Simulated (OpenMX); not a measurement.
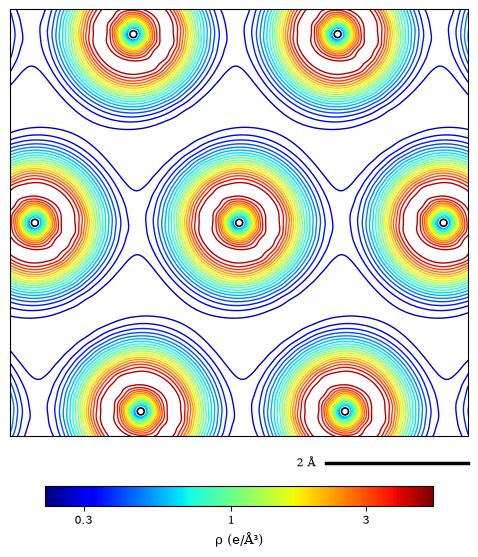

Figure 1: Nb. Valence charge density (pseudo) on the (010) plane of the conventional cell. Circles mark the nuclei in the plane (Nb).

Space group P-1; changed on purpose from its base cell (cell strained at random at fixed volume).

Computed with OpenMX, OpenMX Kohn-Sham DFT of a periodic cell, PBE, OpenMX 2013 PBE set.

In a pseudopotential calculation such maps are meaningful between the atoms, not at the nuclei.

Input

```
System.CurrrentDirectory             ./
System.Name                          Nb
DATA.PATH                            ./DFT_DATA13
level.of.stdout                      1
level.of.fileout                     1
Species.Number                       1
<Definition.of.Atomic.Species
  Nb  Nb7.0-s3p2d2           Nb_PBE13
Definition.of.Atomic.Species>

Atoms.Number                         1
Atoms.SpeciesAndCoordinates.Unit     FRAC
<Atoms.SpeciesAndCoordinates
    1  Nb    0.0300770000   -0.0039730000   -0.0002200000   6.500  6.500
Atoms.SpeciesAndCoordinates>

Atoms.UnitVectors.Unit               Ang
<Atoms.UnitVectors
    -0.0410340000    2.1933810000    2.1088490000
     2.0464000000    0.0498140000    2.0180000000
     2.1262530000    2.1823850000   -0.0300390000
Atoms.UnitVectors>

scf.XcType                           GGA-PBE
scf.SpinPolarization                 off
scf.ElectronicTemperature            580.226
scf.energycutoff                     100.0
scf.maxIter                          100
scf.EigenvalueSolver                 band
scf.Kgrid                            11 11 11
scf.Mixing.Type                      rmm-diisk
scf.Init.Mixing.Weight               0.05
scf.Min.Mixing.Weight                0.001
scf.Max.Mixing.Weight                0.3
scf.Mixing.History                   25
scf.Mixing.StartPulay                8
scf.criterion                        1.0e-8
scf.stress.tensor                    on
MD.Type                              nomd
```

Launched as:

```sh
openmx Nb.dat -nt 1 > Nb.std
```

Below, planes, directions and counts refer to the conventional cell (a = 2.87 Å, b = 2.96 Å, c = 2.99 Å, α = 61.55°, β = 62.44°, γ = 62.97°).

What does the map show?

Answer. Atoms in the plane: Nb. Nb–Nb (2.87 Å): ρ at the midpoint is about 0.29 e/Å³. Nb–Nb (3.04 Å): ρ at the midpoint is about 0.23 e/Å³. Between the atoms the lowest density in this plane is 0.22 e/Å³.

The PBE single point behind this needed 21 s of wall time on one thread of Arm Neoverse V2. The host was shared with other jobs.
